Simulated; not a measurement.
**Single-point calculation, with input and output: SrMg₃O₄**

The run: single-point calculation of SrMg₃O₄ (P4/mmm, 8 atoms in the cell). Method and program: DFT, PBEsol, plane waves, PAW, no spin polarisation.

The structure derives from a Materials Project entry.

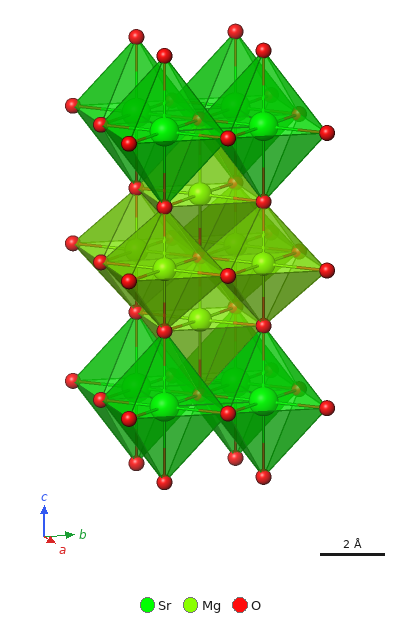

Fig. 1: The structure as given in the input (polyhedral view of the cell of the calculation, seen slightly off an axis; polyhedra are completed across the faces of the cell).

**Input file**
```yaml
crystal:
  lattice:
    - [3.2586270012, 0.0, 0.0]
    - [0.0, 3.2586270012, 0.0]
    - [0.0, 0.0, 8.8752272716]
  atoms:
    - { symbol: Sr, position: [0.0, 0.0, 0.0] }
    - { symbol: Mg, position: [0.5, 0.5, 0.728196552] }
    - { symbol: Mg, position: [0.0, 0.0, 0.5] }
    - { symbol: Mg, position: [0.5, 0.5, 0.271803448] }
    - { symbol: O, position: [0.0, 0.0, 0.2745718602] }
    - { symbol: O, position: [0.5, 0.5, 0.0] }
    - { symbol: O, position: [0.0, 0.0, 0.7254281398] }
    - { symbol: O, position: [0.5, 0.5, 0.5] }
basis:
  ecutwfc: 420
kpoints:
  mp_grid: { grid: [4, 4, 2] }
hamiltonian:
  xc: pbesol
scf:
  occupations: { method: gaussian, width: 0.05 }
output:
  forces: true
  eigenvalues: true
  stress: true
```

Launch command:
```bash
dft run input.yaml --threads 2 --pin off --max-ram 5120MiB --backend cpu --events-out ev --progress --plain --runs-dir out
```

**Output**
```
Engine: dft, aarch64-unknown-linux-gnu
Pseudopotentials: kind: paw
Pseudopotential: Sr, paw, valence charge 10, recommended cutoff 420 eV (normal), Sr.paw
Pseudopotential: Mg, paw, valence charge 10, recommended cutoff 420 eV (normal), Mg.paw
Pseudopotential: O, paw, valence charge 6, recommended cutoff 420 eV (normal), O.paw
Functional definition: PBEsol
  exchange = pbesol_x
  correlation = pbesol_c
Crystal: 8 atoms, lattice volume = 94.243 Å³
Basis set: ecut = 420 eV, 1877 PW (Γ), exchange–correlation on 48×48×120 points (8 copies of the dense FFT grid, shifted against one another)
Bands: 40, of which v1, the nominal top of the filled ones, is band 32 counted from 1 (31 counted from 0)
Symmetry: 16 space group operations
Space group: P4/mmm (ITA 123), of the structure as read, at distance tolerance 4.6e-5 Å
k-points: 12 of 32
Non-local potential: Sr, projectors of the file, l = 0: 3, l = 1: 2, l = 2: 2
Non-local potential: Mg, projectors of the file, l = 0: 3, l = 1: 2, l = 2: 1
Non-local potential: O, projectors of the file, l = 0: 2, l = 1: 2, l = 2: 1
PAW form: soft (Blöchl's): semilocal exchange-correlation on the pseudo side does not see the compensation charge
PAW frozen core: Sr, regenerated for the run's functional, and the local potential with it (the file was generated under x = pbe(κ = 0.804, μ = 0.2195149727645171), c = pbe(β = 0.06672455060314922))
PAW frozen core: Mg, regenerated for the run's functional, and the local potential with it (the file was generated under x = pbe(κ = 0.804, μ = 0.2195149727645171), c = pbe(β = 0.06672455060314922))
PAW frozen core: O, regenerated for the run's functional, and the local potential with it (the file was generated under x = pbe(κ = 0.804, μ = 0.2195149727645171), c = pbe(β = 0.06672455060314922))
PAW one-centre angular grid: Sr, 110 points (default); XC on 64 Gauss nodes
PAW one-centre angular grid: Mg, 110 points (default); XC on 64 Gauss nodes
PAW one-centre angular grid: O, 110 points (default); XC on 64 Gauss nodes
Initial density: superposition of atomic densities (neutral atoms: chi_scale 0, normalization atom), corrected by the library's trained network
Initial wavefunctions: pseudopotential atomic-orbital guess
Functional: x = pbesol(κ = 0.804, μ = 0.12345679012345678), c = pbesol(β = 0.046)
SCF iter   1: F=—  HF=-11481.806803 eV  |F-HF|=—  |Δ(HF+E_count)|=         —  Δρ=1.33e-2  dr2=1.47e-1  ethr=1.77e-3  ⟨swp⟩=7.8  Hψ=2290  notcnv=0
preconditioner: auto → Resta (q_TF=auto, 2.558 Å⁻¹)  ε∞=3.7  [insulator: Δε(μ)=2.232 eV  Ē_g=14.365 eV  σ=0.050 eV  W_gap=1.00  n_scr=26 (ndim 8)  ℏωp=23.6 eV  f_vac=0.000  D(μ)=0.00/eV (n_scr^D=0)  ε∞_Penn≈3.7]
SCF iter   2: F=—  HF=-11481.769221 eV  |F-HF|=—  |Δ(HF+E_count)|=   3.76e-2  Δρ=3.90e-3  dr2=1.90e-2  ethr=2.29e-4  ⟨swp⟩=2.3  Hψ=743  notcnv=0  defer=35
SCF iter   3: F=—  HF=-11481.764606 eV  |F-HF|=—  |Δ(HF+E_count)|=   4.62e-3  Δρ=1.01e-3  dr2=1.29e-3  ethr=2.96e-5  ⟨swp⟩=2.0  Hψ=719  notcnv=0  defer=12
automatic band count: iteration 3 solves 38 bands in place of 40: the levels show a gap, and the empty bands left out lie too high to hold charge; the band table lists the bands solved (type scf.n_extra_bands for more)
SCF iter   4: F=—  HF=-11481.764302 eV  |F-HF|=—  |Δ(HF+E_count)|=   3.04e-4  Δρ=3.84e-4  dr2=1.89e-4  ethr=2.02e-6  ⟨swp⟩=2.0  Hψ=567  notcnv=0  defer=12
SCF iter   5: F=—  HF=-11481.764235 eV  |F-HF|=—  |Δ(HF+E_count)|=   6.62e-5  Δρ=1.00e-4  dr2=1.77e-5  ethr=2.96e-7  ⟨swp⟩=2.0  Hψ=652  notcnv=0  defer=12
SCF iter   6: F=—  HF=-11481.764307 eV  |F-HF|=—  |Δ(HF+E_count)|=   7.18e-5  Δρ=4.88e-5  dr2=2.27e-6  ethr=2.76e-8  ⟨swp⟩=2.0  Hψ=743  notcnv=0  defer=12
SCF iter   7: F=-11481.764307 eV  HF=-11481.764307 eV  |F-HF|=3.69e-8  |Δ(HF+E_count)|=   5.34e-7  Δρ=8.28e-6  dr2=6.57e-8  ethr=1.56e-10  ⟨swp⟩=9.2  Hψ=2488  notcnv=0
SCF 1 converged in 7 iterations: F = -11481.764307 eV  dr2 = 6.57e-8
  greatest PAW one-centre occupation: 1.000 electrons in one spin orbital (limit 2), on the Mg atom at site 2 (counted from 0), in its partial waves of l = 0
```

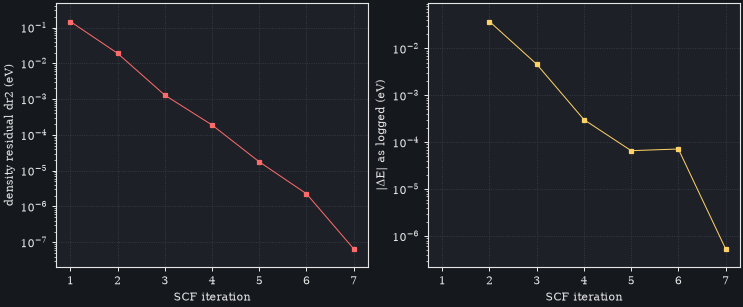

Fig. 2: Convergence of the self-consistent field: density residual dr2 and size of the energy change against the SCF iteration. The residual falls at every step.

```
SCF converged after 7 iterations
Free energy (F): -11481.764307 eV
Harris-Foulkes:  -11481.764307 eV  (|F-HF|=3.69e-8)
Internal energy: -11481.764307 eV  (E = F + TS)
E sigma→0 (E₀):  -11481.764307 eV
Fermi energy:    9.292727 eV
--- Per-component energies (eV) ---
  E_band       = -980.478452
  E_kinetic    = 1186.000629
  E_local      = -6095.939544  (includes V_loc(G=0)·N_el)
  E_nonlocal   = 684.572765
  E_hartree    = 2083.538563
  E_xc         = -557.174058
  E_vxc        = -657.827026  (∫ρ·V_xc dr)
  E_paw        = -4097.238876  (= ΣΔE_a)
  E_vpaw       = -264.366971  (= ΣTr[D̂ρ^β])
  E_aug_tail   = 0.009693  (compensation charges beyond the density's cutoff)
  E_ewald      = -4685.985564
  E_core_change = 0.452086  (= ΣΔE_core)
  E_smearing   = -0.000000  (= −TS)
  E_closure    = 0.000000  (closes the sum)
  Σ components = -11481.764307   (vs F -11481.764307, Δ=0.00e0)
--- Forces (eV/Å), atoms counted from 1 ---
  atom   1  Sr     0.00000000     0.00000000     0.00000000
  atom   2  Mg     0.00000000     0.00000000    -0.00196747
  atom   3  Mg    -0.00000000     0.00000000     0.00000000
  atom   4  Mg     0.00000000     0.00000000     0.00196747
  atom   5  O      0.00000000     0.00000000     0.00066150
  atom   6  O      0.00000000    -0.00000000     0.00000000
  atom   7  O      0.00000000     0.00000000    -0.00066150
  atom   8  O      0.00000000     0.00000000     0.00000000
  max |Σ_I F_I| component: 1.01e-29 eV/Å
--- Stress (GPa, compression-positive) ---
        0.030452       0.000000       0.000000
        0.000000       0.030452       0.000000
        0.000000       0.000000      -0.089175
  P = ⅓ Tr σ = -0.0094 GPa (-0.094 kbar)
--- Band table (eV; the first three rows and the last of 12) ---
  k-point 0: bands = ["-65.6546", "-65.6546", "-64.8655", "-32.5995", "-32.5995", "-32.5994", "-32.5994", "-32.5881", "-32.5867", "-31.8344", "-31.8344", "-31.7696", "-23.4092", "-9.1091", "-8.9042", "-8.1075", "-7.7606", "-5.4238", "-5.2054", "-5.2054", "4.4479", "4.9400", "5.5864", "5.9372", "5.9372", "6.3975", "6.3975", "7.0582", "7.1030", "7.1030", "7.8937", "7.8937", "10.3809", "12.0817", "13.0778", "14.0491", "15.9445", "16.9076"]
  k-point 1: bands = ["-65.6546", "-65.6546", "-64.8655", "-32.5995", "-32.5995", "-32.5994", "-32.5994", "-32.5880", "-32.5868", "-31.8344", "-31.8344", "-31.7696", "-23.4092", "-9.2607", "-8.5750", "-8.2940", "-7.7621", "-5.4149", "-5.2054", "-5.2054", "4.2156", "5.4004", "5.9073", "5.9073", "6.0490", "6.1403", "6.4625", "6.4625", "7.0682", "7.0682", "7.8913", "7.8913", "11.4996", "11.5908", "12.0891", "14.9469", "15.6445", "16.9230"]
  k-point 2: bands = ["-65.6542", "-65.6542", "-64.8651", "-32.6072", "-32.6071", "-32.5986", "-32.5985", "-32.5876", "-32.5859", "-31.8422", "-31.8335", "-31.7688", "-23.3102", "-8.9124", "-8.7957", "-8.7499", "-8.1082", "-5.3126", "-5.0309", "-4.2312", "3.9381", "4.3068", "5.1290", "5.2281", "6.1404", "6.2145", "6.4662", "6.4910", "6.5776", "6.8357", "6.8735", "6.9983", "12.2280", "13.6932", "14.0217", "14.4627", "15.3394", "16.7273"]
  k-point 11: bands = ["-65.6531", "-65.6531", "-64.8639", "-32.6123", "-32.6123", "-32.6120", "-32.6120", "-32.5854", "-32.5840", "-31.8475", "-31.8475", "-31.7671", "-23.0483", "-8.4384", "-8.1630", "-8.0903", "-7.9900", "-6.4846", "-6.4846", "-5.0544", "3.8058", "3.8058", "4.8070", "4.8070", "5.5105", "5.9398", "5.9398", "5.9479", "5.9851", "6.2751", "8.1962", "8.1962", "13.0674", "13.0674", "14.8146", "15.5671", "17.0596", "17.0762"]
```

**Summary**

```json
{"quantity": "outcome", "value": "converged"}
{"quantity": "space group (tolerance 0.01 Å)", "value": "P4/mmm (123)"}
{"quantity": "electrons treated", "value": "64"}
{"quantity": "free energy", "value": "−11481.7643 eV"}
{"quantity": "Fermi energy", "value": "9.293 eV"}
{"quantity": "gap on the k-point mesh", "value": "2.18 eV"}
{"quantity": "pressure", "value": "−0.01 GPa"}
{"quantity": "largest force (length of the vector)", "value": "0.002 eV/Å"}
{"quantity": "hardware", "value": "2 threads of Arm Neoverse V1, 24 GiB of memory available, shared host"}
{"quantity": "wall time", "value": "1.9 s (CPU time 3.2 s)"}
{"quantity": "peak memory", "value": "0.34 GiB"}
```

Settings chosen away from the usual ones: kpoints.mp_grid.grid set to [4, 4, 2] (from [8, 8, 4]). These settings are looser than, or depart from, a standard set-up, so the numbers are not reference values for this system.
